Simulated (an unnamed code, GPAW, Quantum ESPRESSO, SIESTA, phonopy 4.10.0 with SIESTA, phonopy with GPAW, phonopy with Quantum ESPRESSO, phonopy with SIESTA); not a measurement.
# Pb (Lead): bases and programs for finite displacements, part 2 of 2

Wanted: supercells of Pb (Lead) of one size, with several sources of forces.

Quantum ESPRESSO 7.5; DFT LDA, plane waves, GBRV ultrasoft pseudopotentials (first level; the others are named where they enter).

So far, highest frequency (cm⁻¹): step 5 (force constants by phonopy, Quantum ESPRESSO LDA (own cell)) 73; step 8 (from forces to phonons, GPAW LDA (own cell)) 72.8.

**10. The level's own cell, SIESTA LDA DZP**

A level has its own equilibrium cell, which is sought here; levels that aren't relaxed below take the first one's cell. Strictly confined atomic orbitals (DZP) keep the basis small; forces then carry an error of the basis and a ripple from the real-space grid.

This step: DFT LDA, numerical atomic orbitals (DZP), PseudoDojo norm-conserving pseudopotentials converted to PSML (SIESTA 5.4.2).

Input file relax.py:

```python
import os
import numpy as np
from ase.io import read, write
from ase.units import Rydberg
from ase.calculators.siesta import Siesta
from ase.calculators.siesta.parameters import Species
from ase.constraints import FixSymmetry
from ase.optimize import BFGS
from ase.filters import FrechetCellFilter

def calculator(label):
    return Siesta(label='siesta', directory=label, command='mpirun -n 4 siesta < PREFIX.fdf > PREFIX.out', xc='PW92', basis_set='DZP',
                  energy_shift=0.005 * Rydberg, mesh_cutoff=800 * Rydberg, spin='non-polarized', pseudo_path=os.path.abspath('pseudo'), symlink_pseudos=True,
                  species=[Species(symbol=e, basis_set='DZP', pseudopotential=e + '.psml') for e in ['Pb']],
                  fdf_arguments={'kgrid.MonkhorstPack': ['14 0 0 0.0', '0 14 0 0.0', '0 0 14 0.0'], 'SCF.DM.Tolerance': 1e-6, 'MaxSCFIterations': 200, 'SCF.MustConverge': True,
                                 'ElectronicTemperature': '0.1 eV', 'SCF.Mixer.Weight': 0.2, 'SCF.Mixer.History': 8, 'Diag.ParallelOverK': True,
                                 'Grid.CellSampling': ['0.5 0.5 0.0', '0.5 0.0 0.5', '0.0 0.5 0.5']})

atoms = read('POSCAR')
atoms.set_constraint(FixSymmetry(atoms, symprec=1e-3))
atoms.calc = calculator('relax')
opt = BFGS(FrechetCellFilter(atoms), trajectory='relax.traj')
if not opt.run(fmax=0.002, steps=80):
    raise RuntimeError('relaxation not converged')
print('cell', atoms.cell.cellpar().round(4), 'volume per atom', round(atoms.get_volume() / len(atoms), 4))
```

Input file POSCAR:

```
Pb
 1.0000000000000000
     0.0000000000000000    2.4383643000000004    2.4383642999999999
     2.4383642999999995    0.0000000000000000    2.4383642999999995
     2.4383642999999995    2.4383642999999999    0.0000000000000000
 Pb 
   1
Direct
  0.0000000000000000  0.0000000000000000 -0.0000000000000000
```

The run is started by

```bash
python relax.py
```

The program printed:

```text
[clock times left out]
Step          Energy          fmax
BFGS:    0    -1911.444338        0.113850
BFGS:    1    -1911.444766        0.065313
BFGS:    2    -1911.444978        0.001758
cell [ 3.4615  3.4615  3.4615 60.     60.     60.    ] volume per atom 29.3289
```

Relaxation path:

| step | energy less that of the first step (eV) | volume (Å³) |
| --- | --- | --- |
| 1 | 0.0000 | 29.00 |
| 2 | -0.0004 | 29.14 |
| 3 | -0.0006 | 29.33 |

| conventional cell, symmetrised | before | after | change |
| --- | --- | --- | --- |
| a (Å) | 4.877 | 4.895 | +0.4 % |
| b (Å) | 4.877 | 4.895 | +0.4 % |
| c (Å) | 4.877 | 4.895 | +0.4 % |
| volume (Å³/atom) | 29.00 | 29.33 | +1.2 % |

Final coordinates:

```cif
data_structure
_symmetry_space_group_name_H-M 'P 1'
_symmetry_Int_Tables_number 1
_cell_length_a 3.4615
_cell_length_b 3.4615
_cell_length_c 3.4615
_cell_angle_alpha 60.000
_cell_angle_beta 60.000
_cell_angle_gamma 60.000
_cell_volume 29.33
loop_
_atom_site_label
_atom_site_type_symbol
_atom_site_fract_x
_atom_site_fract_y
_atom_site_fract_z
_atom_site_occupancy
Pb1 Pb 0.00000 0.00000 0.00000 1
```

Numbers from this step:

```yaml
volume_per_atom: 29.33 Å³
```

Its volume is 1.2 % above that of the first level.

**11. Displaced cells, SIESTA LDA DZP (own cell)**

Input file forces.py:

```python
import os
import numpy as np
from ase.io import read, write
from ase.units import Rydberg
from ase.calculators.siesta import Siesta
from ase.calculators.siesta.parameters import Species
from glob import glob

def calculator(label):
    return Siesta(label='siesta', directory=label, command='mpirun -n 4 siesta < PREFIX.fdf > PREFIX.out', xc='PW92', basis_set='DZP',
                  energy_shift=0.005 * Rydberg, mesh_cutoff=800 * Rydberg, spin='non-polarized', pseudo_path=os.path.abspath('pseudo'), symlink_pseudos=True,
                  species=[Species(symbol=e, basis_set='DZP', pseudopotential=e + '.psml') for e in ['Pb']],
                  fdf_arguments={'kgrid.MonkhorstPack': ['6 0 0 0.0', '0 6 0 0.0', '0 0 6 0.0'], 'SCF.DM.Tolerance': 1e-6, 'MaxSCFIterations': 200, 'SCF.MustConverge': True,
                                 'ElectronicTemperature': '0.1 eV', 'SCF.Mixer.Weight': 0.2, 'SCF.Mixer.History': 8, 'Diag.ParallelOverK': True,
                                 'Grid.CellSampling': ['0.5 0.5 0.0', '0.5 0.0 0.5', '0.0 0.5 0.5']})

forces = []
for name in sorted(glob('POSCAR-*')):
    atoms = read(name, format='vasp')
    atoms.calc = calculator(name.replace('POSCAR', 'disp'))
    forces.append(atoms.get_forces())
    print(name, 'energy', round(atoms.get_potential_energy(), 6), 'eV  largest force', round(float(abs(forces[-1]).max()), 5), 'eV/A', flush=True)
np.save('forces.npy', np.array(forces))
```

Input file POSCAR:

```
Pb
 1.0000000000000000
     0.0000000000000000    2.4476845000000003    2.4476845000000003
     2.4476845000000003    0.0000000000000000    2.4476844999999998
     2.4476845000000003    2.4476844999999998    0.0000000000000000
 Pb 
   1
Direct
  0.0000000000000000  0.0000000000000000 -0.0000000000000000
```

Input file displace.py:

```python
import phonopy
from phonopy.interface.calculator import read_crystal_structure, write_supercells_with_displacements

cell, info = read_crystal_structure('POSCAR', interface_mode='vasp')
ph = phonopy.Phonopy(cell, supercell_matrix=[2, 2, 2], primitive_matrix='P')
ph.generate_displacements(distance=0.02)
write_supercells_with_displacements('vasp', ph.supercell, ph.supercells_with_displacements)
ph.save('phonopy_disp.yaml')
print(len(ph.supercells_with_displacements), 'displaced supercells of', len(ph.supercell), 'atoms')
```

The run is started by

```bash
python displace.py
python forces.py
```

The program printed:

```text
POSCAR-001 energy -15291.267412 eV  largest force 0.02959 eV/A
```

Numbers from this step:

```yaml
net_force_left_over_by_displaced_cell: 4.00e-5 eV/Å
```

The largest force component is 0.030 eV/Å.

**12. Force constants by phonopy, SIESTA LDA DZP (own cell)**

Input file phonons.py:

```python
import numpy as np
import phonopy

ph = phonopy.load('phonopy_disp.yaml', produce_fc=False, is_nac=False)
f = np.load('forces.npy')
ph.forces = f - f.mean(axis=1, keepdims=True)
ph.produce_force_constants()
ph.symmetrize_force_constants()
ph.run_mesh([2, 2, 2], is_gamma_center=True)
for q, w, x in zip(ph.mesh.qpoints, ph.mesh.weights, ph.mesh.frequencies):
    print('q', np.round(q, 4), 'weight', w, 'THz', np.round(x, 3))
ph.run_mesh([15, 15, 15], is_gamma_center=True)
ph.run_thermal_properties(temperatures=[100, 300], cutoff_frequency=0.05)
for t, F, S, C in zip(*ph.thermal_properties.thermal_properties):
    print(f'T {t:.0f} K  F {F:.3f} kJ/mol  S {S:.3f} J/K/mol  Cv {C:.3f} J/K/mol')
```

The run is started by

```bash
python phonons.py
```

The program printed:

```text
q [0. 0. 0.] weight 1 THz [-0. -0.  0.]
q [-0.5  0.   0. ] weight 4 THz [0.929 0.929 2.539]
q [-0.5 -0.5  0. ] weight 3 THz [1.219 1.219 2.425]
T 100 K  F -1.011 kJ/mol  S 36.209 J/K/mol  Cv 23.802 J/K/mol
T 300 K  F -11.407 kJ/mol  S 63.091 J/K/mol  Cv 24.805 J/K/mol
```

Numbers from this step:

```yaml
mean_frequency: 49 cm⁻¹
debye_temperature_second_moment: 97 K
logarithmic_mean_frequency: 45.2 cm⁻¹
lowest_mode_on_the_q_mesh_acoustic_ones_at_the_zone_centre_apart: 30.99 cm⁻¹
zero_point_energy_per_atom: 9.11 meV
heat_capacity_at_300_k: 24.81 J/(mol atoms K)
vibrational_entropy_at_300_k: 63.13 J/(mol atoms K)
```

Frequencies (cm⁻¹) at each irreducible wavevector; negative means imaginary. Frequencies by wavevector:

| q (fractions) | star | mode 1 | mode 2 | mode 3 |
| --- | --- | --- | --- | --- |
| 0 0 0 | 1 | 0 | 0 | 0 |
| -0.5 0 0 | 4 | 30.99 | 30.99 | 84.68 |
| -0.5 -0.5 0 | 3 | 40.65 | 40.65 | 80.89 |

Phonopy, no LO-TO term. The phonon branches at the labelled points (cm⁻¹):

| point | branch 1 | branch 2 | branch 3 |
| --- | --- | --- | --- |
| Γ | 0 | 0 | 0 |
| X | 41 | 41 | 81 |
| U | 37 | 59 | 73 |
| jump to K | 37 | 59 | 73 |
| Γ | 0 | 0 | 0 |
| L | 31 | 31 | 85 |
| W | 43 | 66 | 66 |
| X | 41 | 41 | 81 |

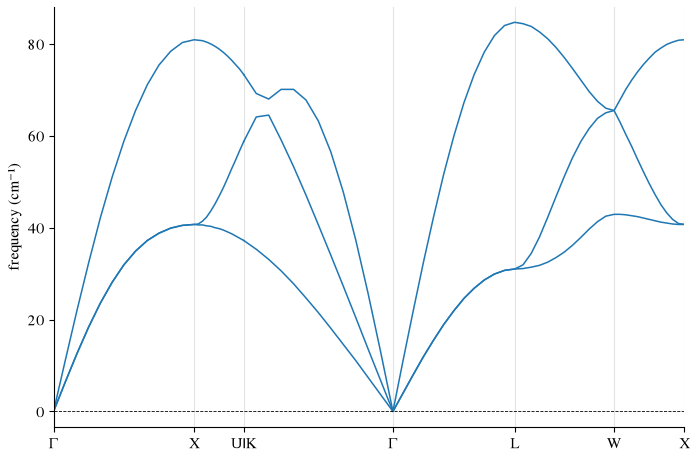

Phonon branches along the path.

The highest mode goes from 73 cm⁻¹ in the first level to 85 cm⁻¹, in a cell 1.2 % larger, far more than the cell should explain.

**13. Side by side: Quantum ESPRESSO LDA GBRV ultrasoft 40 (own cell) and SIESTA LDA DZP (own cell)**

Modes are paired by rank here, not by symmetry.

Numbers from this step:

```
root-mean-square difference             : 8.27 cm⁻¹
largest difference                      : 13.21 cm⁻¹
root-mean-square difference on the path : 7.2 cm⁻¹
largest difference on the path          : 13.2 cm⁻¹
```

Mode numbers are those of the first run; the acoustic modes at Γ are left out. Frequencies side by side, by row:

| q (reciprocal lattice) | mode | Quantum ESPRESSO LDA GBRV ultrasoft 40 (own cell) (cm⁻¹) | SIESTA LDA DZP (own cell) (cm⁻¹) |
| --- | --- | --- | --- |
| -0.5 0 0 | 1 | 33.66 | 30.99 |
| -0.5 0 0 | 2 | 33.66 | 30.99 |
| -0.5 0 0 | 3 | 73.01 | 84.68 |
| -0.5 -0.5 0 | 1 | 34.11 | 40.65 |
| -0.5 -0.5 0 | 2 | 34.11 | 40.65 |
| -0.5 -0.5 0 | 3 | 67.68 | 80.89 |

Lines: Quantum ESPRESSO LDA GBRV ultrasoft 40 (own cell). Phonon branches along the path, in cm⁻¹:

| point | branch 1 | branch 2 | branch 3 |
| --- | --- | --- | --- |
| Γ | 0 | 0 | 0 |
| X | 34 | 34 | 68 |
| U | 34 | 50 | 62 |
| K | 34 | 50 | 62 |
| Γ | 0 | 0 | 0 |
| L | 34 | 34 | 73 |
| W | 38 | 56 | 56 |
| X | 34 | 34 | 68 |

The same for SIESTA LDA DZP (own cell):

| point | branch 1 | branch 2 | branch 3 |
| --- | --- | --- | --- |
| Γ | 0 | 0 | 0 |
| X | 41 | 41 | 81 |
| U | 37 | 59 | 73 |
| K | 37 | 59 | 73 |
| Γ | 0 | 0 | 0 |
| L | 31 | 31 | 85 |
| W | 43 | 66 | 66 |
| X | 41 | 41 | 81 |

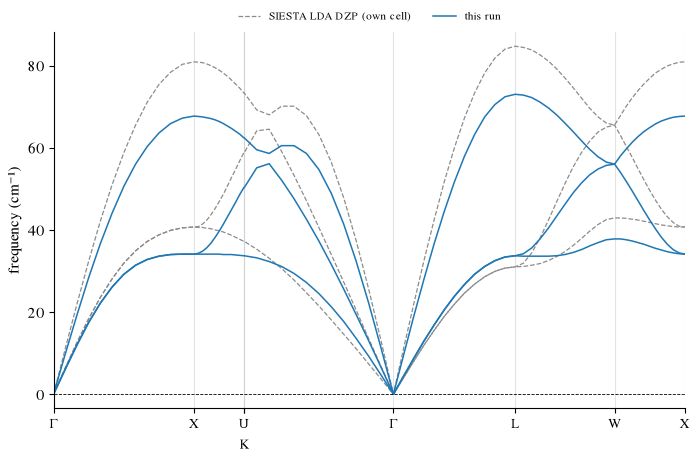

Phonon branches along the path; dashed: SIESTA LDA DZP (own cell).

Differences on the mesh leave out the acoustic modes at Γ and count each listed wavevector once.

The largest difference on the solved modes is 13.2 cm⁻¹, 18 % of the first level's highest frequency, between 68 and 81 cm⁻¹ as paired by rank. With one functional a miss of this size is no scatter between programs: it points to the atomic-orbital basis or the pseudopotentials of the second run.

**14. The ladder**

Results are set side by side.

No LO-TO term in any row. Ladder, by row:

| level | volume (Å³/atom) | highest (cm⁻¹) | mean of the real modes (cm⁻¹) | deepest imaginary point, path included (cm⁻¹; 0: none) | zero-point energy (eV/cell) | supercell |
| --- | --- | --- | --- | --- | --- | --- |
| Quantum ESPRESSO LDA GBRV ultrasoft 40 (own cell) | 29 | 73 | 43.9 | 0 | 0.00816 | 2x2x2 |
| GPAW LDA 600 (own cell) | 28.94 | 72.8 | 43.3 | 0 | 0.00805 | 2x2x2 |
| SIESTA LDA DZP (own cell) | 29.33 | 84.7 | 49 | 0 | 0.00911 | 2x2x2 |

The highest mode spans 72.8 to 84.7 cm⁻¹ over the rows.

**15. What came out**

```
space group after relaxation                                                     : Fm-3m
lowest mode on the q mesh (acoustic ones at the zone centre apart) (first level) : 33.7 cm⁻¹
zero-point energy per atom (first level)                                         : 8.16 meV
heat capacity at 300 K (first level)                                             : 24.8 J/(mol atoms K)
highest frequency, Quantum ESPRESSO LDA GBRV ultrasoft 40 (own cell)             : 73 cm⁻¹
highest frequency, GPAW LDA 600 (own cell)                                       : 72.8 cm⁻¹
highest frequency, SIESTA LDA DZP (own cell)                                     : 84.7 cm⁻¹
```

**Reading.** Each in its own relaxed cell, GPAW LDA 600 misses Quantum ESPRESSO LDA GBRV ultrasoft 40 by 1.4 %, and SIESTA LDA DZP, the farthest, misses it by 11 % of its highest frequency (root mean square). With Quantum ESPRESSO LDA, Pb (Lead) is stable on the wavevectors solved, and its spectrum reaches 73 cm⁻¹. GPAW LDA 600 (own cell) and SIESTA LDA DZP (own cell) stand 12 % apart by the same measure. Where modes are paired by rank, a crossing of modes can hide larger changes than these shares show. These are harmonic frequencies at zero temperature: anharmonic shifts and linewidths and thermal expansion are left out. Spin-orbit coupling is left out, which can matter for the heavy elements here. In a metal the frequencies hang on the k mesh and the smearing, most of all near Kohn anomalies. The unnamed code's run uses PAW files made for PBE under another functional. The q mesh stands for a supercell only 6.9 Å across, so branches between the solved wavevectors are rough. The electrons are smeared by 0.1 eV in the forces, which acts like an electron temperature; in a metal or semimetal, modes can move by several per cent with it and with the k mesh.

[Host names and launcher messages were left out of these logs when they were recorded.]

[Logs are printed without paths, hosts, clocks, repeated set-up lines and the standing remarks that a program may print on its own settings, such as how far it seeks lower states.]

[Hosts, paths, dates, database ids (printed as entryN), source tags and the programs' standing remarks are cut or masked in the printed files.]
